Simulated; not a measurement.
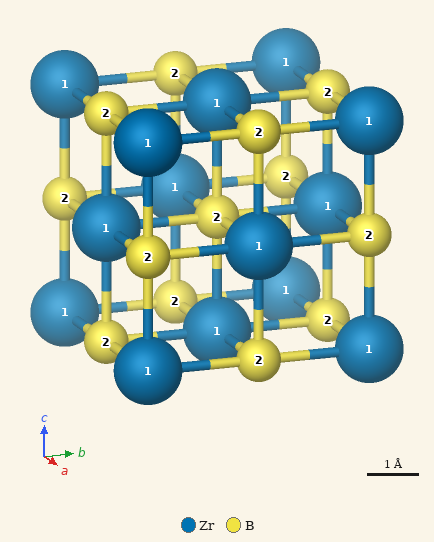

The structure (ball-and-stick view of the cell 4 times as large as that of the calculation, set on its symmetry axes, seen slightly off an axis; atoms are numbered from 1 in the order of the input). Near neighbours in the crystal (not all of them lie inside the picture): Zr has 6 B at 2.33 Å; B has 6 Zr at 2.33 Å.

## Field-gradient calculation, with input and output: ZrB

System: ZrB (Fm-3m, 2 atoms in the cell).
Method: DFT, r2SCAN, plane-wave PAW, default files, scalar-relativistic, no spin polarisation.

It belongs to a series of runs on one base structure; here: functional r2SCAN at the relaxed positions. Figures and captions count atoms from 1; the log counts them from 0 in places.

The input:
```yaml
crystal:
  lattice:
    - [0.0, 2.325, 2.325]
    - [2.325, 0.0, 2.325]
    - [2.325, 2.325, 0.0]
  atoms:
    - { symbol: Zr, position: [0.0, 0.0, 0.0] }
    - { symbol: B, position: [0.5, 0.5, 0.5] }
kpoints:
  mp_grid: { grid: [12, 12, 12] }
scf:
  occupations: { method: fermi_dirac, width: 0.05 }
hamiltonian:
  xc: r2scan
  pseudopotentials: { kind: paw }
output:
  forces: true
  stress: true
  populations: true
  efg:
    quadrupole_moments_barn: { Zr: -0.176, B: 0.04059 }
    contact_densities: true
  write_density: true
  write_potential: true
  elf: true
  volumetric_format: npy
```

Run on 1 thread of Arm Neoverse V1, 24 GiB of memory available, shared host.

Command:
```bash
dft run input.yaml --threads 1 --pin off --max-ram 3072MiB --backend cpu --events-out ev --progress --plain --runs-dir out
```

Output:
```
Zr: output.efg is read without spin–orbit coupling, which moves field gradients at and beside such atoms by some per cent and up to a factor of two; PAW files take it under magnetization.noncollinear and magnetization.spin_orbit
Engine: dft, aarch64-unknown-linux-gnu
Pseudopotentials: kind: paw
Pseudopotential: Zr, paw, valence charge 12, recommended cutoff 500 eV (meta_gga), Zr.paw
Pseudopotential: B, paw, valence charge 3, recommended cutoff 500 eV (meta_gga), B.paw
Functional definition: r2SCAN
  parameter k0 = 0.174
  parameter k1 = 0.065
  parameter a1 = 4.9479
  exchange = r2scan_x(k0 = k0, k1 = k1, a1 = a1)
  correlation = r2scan_c
Crystal: 2 atoms, lattice volume = 25.136 Å³
Basis set: ecut = 500 eV, 609 PW (Γ), exchange–correlation on 96×96×96 points (64 copies of the dense FFT grid, shifted against one another)
Bands: 12, of which v1, the nominal top of the filled ones, is band 8 counted from 1 (7 counted from 0)
Symmetry: 48 space group operations
Space group: Fm-3m (ITA 225), of the structure as read, at distance tolerance 2.9e-5 Å
k-points: 72 of 1728
Non-local potential: Zr, projectors of the file, l = 0: 3, l = 1: 2, l = 2: 2, l = 3: 2
Non-local potential: B, projectors of the file, l = 0: 2, l = 1: 2, l = 2: 1
PAW form: soft (Blöchl's): semilocal exchange-correlation on the pseudo side does not see the compensation charge
PAW frozen core: Zr, regenerated for the run's functional (the file was generated under x = pbe(κ = 0.804, μ = 0.2195149727645171), c = pbe(β = 0.06672455060314922))
PAW frozen core: B, regenerated for the run's functional (the file was generated under x = pbe(κ = 0.804, μ = 0.2195149727645171), c = pbe(β = 0.06672455060314922))
PAW one-centre angular grid: Zr, 590 points (default); XC on 160 Gauss nodes
PAW one-centre angular grid: B, 302 points (default); XC on 160 Gauss nodes
Initial density: superposition of atomic densities (neutral atoms: chi_scale 0, normalization atom), corrected by the library's trained network
Initial wavefunctions: pseudopotential atomic-orbital guess
Functional: x = r2scan, c = r2scan; τ floored in thin density (d = 2e-4 eV/Å³)
SCF iter   1: F=—  HF=-4351.964005 eV  |F-HF|=—  |Δ(HF+E_count)|=         —  Δρ=6.44e-3  dr2=8.75e-3  dr2_τ=1.13e-1  ethr=1.77e-3  ⟨swp⟩=5.6  Hψ=4622  notcnv=0
preconditioner: auto → none  [metal: Δε(μ)=0.081 eV  Ē_g=19.192 eV  σ=0.050 eV  W_gap=0.38  n_scr=8 (ndim 8)  ℏωp=26.7 eV  f_vac=0.000  D(μ)=0.92/eV (n_scr^D=8)  sad-step TF]
SCF iter   2: F=—  HF=-4352.020011 eV  |F-HF|=—  |Δ(HF+E_count)|=   5.60e-2  Δρ=4.57e-3  dr2=4.19e-3  dr2_τ=1.79e-4  ethr=5.83e-5  ⟨swp⟩=2.0  Hψ=2272  notcnv=0  defer=15
SCF iter   3: F=—  HF=-4352.020990 eV  |F-HF|=—  |Δ(HF+E_count)|=   9.79e-4  Δρ=2.17e-3  dr2=1.79e-3  dr2_τ=1.15e-4  ethr=2.79e-5  ⟨swp⟩=2.0  Hψ=1659  notcnv=0  defer=15
SCF iter   4: F=—  HF=-4352.020637 eV  |F-HF|=—  |Δ(HF+E_count)|=   3.52e-4  Δρ=4.34e-4  dr2=5.45e-5  dr2_τ=2.69e-6  ethr=1.19e-5  ⟨swp⟩=2.0  Hψ=1079  notcnv=0  defer=15
SCF iter   5: F=—  HF=-4352.020665 eV  |F-HF|=—  |Δ(HF+E_count)|=   2.77e-5  Δρ=1.38e-4  dr2=5.24e-6  dr2_τ=2.32e-7  ethr=3.63e-7  ⟨swp⟩=2.1  Hψ=1120  notcnv=0  defer=15
SCF iter   6: F=-4352.020667 eV  HF=-4352.020667 eV  |F-HF|=3.59e-9  |Δ(HF+E_count)|=   1.64e-6  Δρ=1.40e-5  dr2=3.75e-8  dr2_τ=1.61e-9  ethr=6.67e-10  ⟨swp⟩=8.0  Hψ=5975  notcnv=0
SCF 1 converged in 6 iterations: F = -4352.020667 eV  dr2 = 3.75e-8
  greatest PAW one-centre occupation: 0.989 electrons in one spin orbital (limit 2), on the Zr atom at site 0 (counted from 0), in its partial waves of l = 1
```

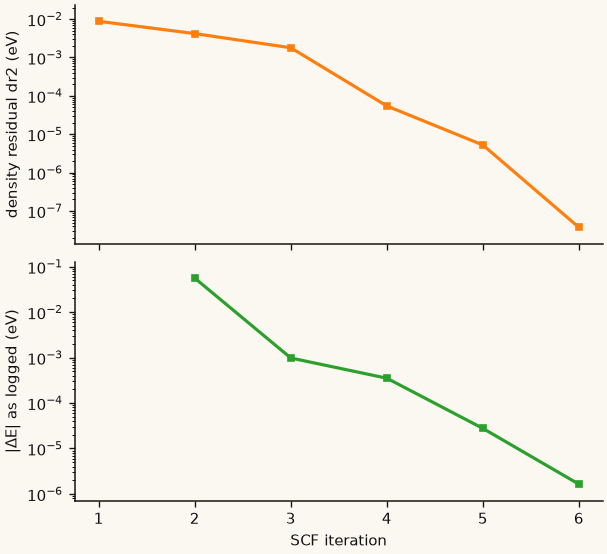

Convergence of the self-consistent field: density residual dr2 and size of the energy change against the SCF iteration. The residual falls at every step.

```
SCF converged after 6 iterations
Free energy (F): -4352.020667 eV
Harris-Foulkes:  -4352.020667 eV  (|F-HF|=3.59e-9)
Internal energy: -4352.013286 eV  (E = F + TS)
E sigma→0 (E₀):  -4352.016976 eV
Entropy (-TS):   -0.007381 eV (-3.690 meV/atom)
Fermi energy:    14.548184 eV
--- Per-component energies (eV) ---
  E_band       = -52.298826
  E_kinetic    = 388.167859
  E_local      = -559.579538  (includes V_loc(G=0)·N_el)
  E_nonlocal   = 91.950128
  E_hartree    = 176.520300
  E_xc         = -189.905597
  E_vxc        = -256.378044  (∫ρ·V_xc dr)
  E_paw        = -3051.356741  (= ΣΔE_a)
  E_vpaw       = -84.026832  (= ΣTr[D̂ρ^β])
  E_aug_tail   = 0.000009  (compensation charges beyond the density's cutoff)
  E_vtau       = 14.526833  (kinetic-family band-sum trace: ∫τ·v_τ [+ j·A + Jᵃ·Aᵃ] dr)
  E_ewald      = -1207.626524
  E_core_change = -0.183184  (= ΣΔE_core)
  E_smearing   = -0.007381  (= −TS)
  E_closure    = 0.000000  (closes the sum)
  Σ components = -4352.020667   (vs F -4352.020667, Δ=0.00e0)
--- Forces (eV/Å), atoms counted from 1 ---
  atom   1  Zr    -0.00000000     0.00000000    -0.00000000
  atom   2  B      0.00000000     0.00000000     0.00000000
  max |Σ_I F_I| component: 3.12e-30 eV/Å
--- Stress (GPa, compression-positive) ---
       36.713244       0.000000       0.000000
       -0.000000      36.713244       0.000000
       -0.000000      -0.000000      36.713244
  P = ⅓ Tr σ = 36.7132 GPa (367.132 kbar)
--- PAW observables at the nuclei: V_zz in 10²¹ V/m², potentials from the cell's mean, atoms counted from 1 ---
  atom   1  Zr V_zz =    +0.000000   η = 0.0000   by run symmetry: forbidden   C_q = -0.0000 MHz
            electrostatic potential = -5930.802912 V   contact ρ = 490165.715261 e/Å³
  atom   2  B  V_zz =    -0.000000   η = 0.0000   by run symmetry: forbidden   C_q = -0.0000 MHz
            electrostatic potential = -334.205585 V   contact ρ = 487.858309 e/Å³
--- Band table (eV; the first three rows and the last of 72) ---
  k-point 0: bands = ["-33.8498", "-10.8827", "-10.8827", "-10.8827", "5.6397", "16.7295", "16.7295", "16.7295", "18.4197", "18.4197", "18.5571", "18.5571"]
  k-point 1: bands = ["-33.8412", "-10.9563", "-10.8892", "-10.8892", "5.8397", "16.0876", "16.5041", "16.5041", "17.3682", "17.3682", "18.8860", "20.2269"]
  k-point 2: bands = ["-33.8175", "-11.1524", "-10.9067", "-10.9067", "6.4052", "14.8910", "15.4139", "15.4139", "17.6646", "17.6646", "19.3233", "22.1688"]
  k-point 71: bands = ["-33.6750", "-11.5124", "-11.5124", "-11.2444", "8.5516", "13.5137", "13.5137", "13.5205", "20.0972", "20.0972", "21.9379", "23.3563"]
--- Löwdin populations: 2 sites ---
  site symbol       q [e]
     0     Zr     11.3865
     1      B      3.5852
  spilling = 0.001884 (of n_electrons = 15.000000)
```

File populations.tsv:
```
# site	symbol	l	j	q
# orbitals = lowdin
# n_electrons = 15.000000
# spilling = 0.001884
0	Zr	0_4S	-	1.885265
0	Zr	0_5S	-	0.452711
0	Zr	1_4P	-	5.943895
0	Zr	2_4D	-	3.104649
1	B	0_2S	-	1.085928
1	B	1_2P	-	2.499296
```

File rho_z.tsv:
```
# z_ang	rho[e/angstrom^3]
# format = dft-planar-average/11
# lattice	0.000000000	2.325000000	2.325000000
# lattice	2.325000000	0.000000000	2.325000000
# lattice	2.325000000	2.325000000	0.000000000
# sites	2
# site	40	0.000000000	0.000000000	0.000000000
# site	5	2.325000000	2.325000000	2.325000000
0.000000	9.410853e-1
0.137002	9.342852e-1
0.274004	9.066752e-1
0.411006	8.454619e-1
0.548008	7.490984e-1
0.685010	6.344125e-1
0.822012	5.272826e-1
0.959014	4.467657e-1
1.096016	3.969894e-1
1.233017	3.704339e-1
1.370019	3.566275e-1
1.507021	3.491406e-1
1.644023	3.465682e-1
1.781025	3.491406e-1
1.918027	3.566275e-1
2.055029	3.704339e-1
2.192031	3.969894e-1
2.329033	4.467657e-1
2.466035	5.272826e-1
2.603037	6.344125e-1
2.740039	7.490984e-1
2.877041	8.454619e-1
3.014043	9.066752e-1
3.151045	9.342852e-1
```

File v_z.tsv:
```
# z_ang	v_es[eV]	v_tot[eV]
# format = dft-planar-average/11
# xc	r2scan
# density_cutoff_ev	2000
# datasets	Zr=:simpson_from_first_knot:soft:shift=0	B=:simpson_from_first_knot:soft:shift=0
# lattice	0.000000000	2.325000000	2.325000000
# lattice	2.325000000	0.000000000	2.325000000
# lattice	2.325000000	2.325000000	0.000000000
# sites	2
# site	40	0.000000000	0.000000000	0.000000000
# site	5	2.325000000	2.325000000	2.325000000
0.000000	-1.099192e0	-1.525175e1
0.137002	-7.341149e-1	-1.490369e1
0.274004	3.159559e-1	-1.389114e1
0.411006	1.919716e0	-1.225088e1
0.548008	3.895885e0	-1.005760e1
0.685010	5.996535e0	-7.562653e0
0.822012	7.815287e0	-5.298828e0
0.959014	8.950241e0	-3.760235e0
1.096016	9.270923e0	-3.022306e0
1.233017	9.018242e0	-3.007706e0
1.370019	8.571478e0	-3.475598e0
1.507021	8.204092e0	-3.817797e0
1.644023	8.066950e0	-3.865818e0
1.781025	8.204092e0	-3.817797e0
1.918027	8.571478e0	-3.475598e0
2.055029	9.018242e0	-3.007706e0
2.192031	9.270923e0	-3.022306e0
2.329033	8.950241e0	-3.760235e0
2.466035	7.815287e0	-5.298828e0
2.603037	5.996535e0	-7.562653e0
2.740039	3.895885e0	-1.005760e1
2.877041	1.919716e0	-1.225088e1
3.014043	3.159559e-1	-1.389114e1
3.151045	-7.341149e-1	-1.490369e1
```

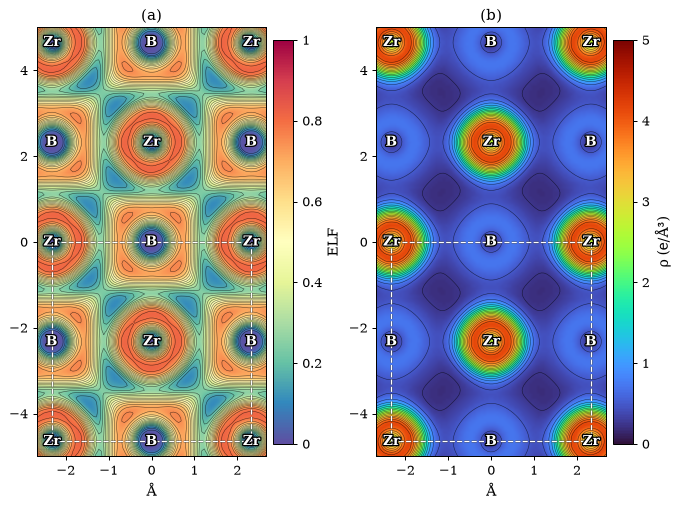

(a) ELF; (b) valence electron density on the (001) plane of the conventional cell. Atoms in the plane: Zr and B. Zr–B (2.33 Å): ρ is about 0.47 e/Å³ halfway; the ELF peaks at about 0.70 in the valence shell of B, 0.8 Å from its nucleus, and drops to about 0.25 between the two atoms (a polar contact without a shared pair, in a metal). Away from the nuclei the density in this plane falls to 0.19 e/Å³ at its lowest. The strong features right at Zr lie inside the PAW spheres (semicore, d or f shells) and say nothing about bonding. In a PAW calculation such maps are meaningful between the atoms, not at the nuclei.

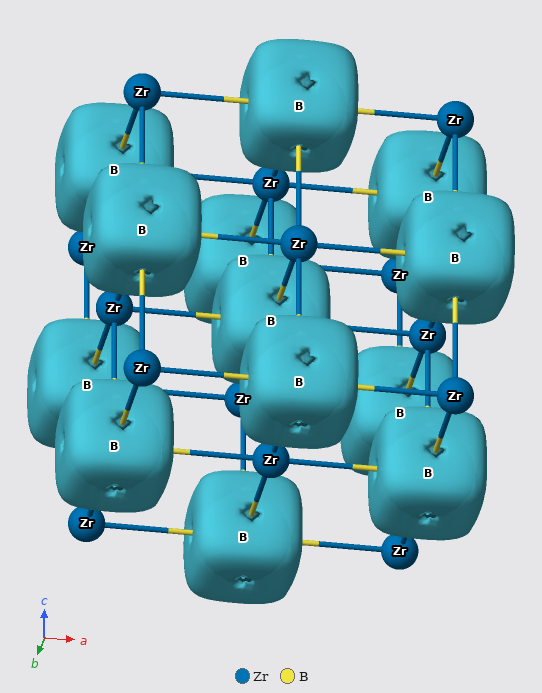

Isosurface of the ELF at 0.7 (cyan), seen at an oblique angle. Core shells and regions of very low density are left out. Sticks mark near contacts. The outline is the cell set on symmetry axes. Along the contacts the grid gives the following. Zr–B (2.33 Å): the ELF peaks at about 0.70 in the valence shell of B, 0.8 Å from its nucleus, and drops to about 0.25 between the two atoms (a polar contact without a shared pair, in a metal).

Summary:

```csv
quantity,value
outcome,converged
space group (tolerance 0.01 Å),Fm-3m (225)
electrons treated,15
free energy,−4352.0207 eV
Fermi energy,14.548 eV
pressure,36.71 GPa
field gradient V_zz (10²¹ V/m²),zero at all sites
largest force (length of the vector),under 0.001 eV/Å
wall time,7.5 s
peak memory,0.35 GiB
```

The source structure is a doubtful database entry. The program warns: the field gradients leave out spin–orbit coupling. The cell is under a pressure of 37 GPa at this level, so it is not at its equilibrium volume.
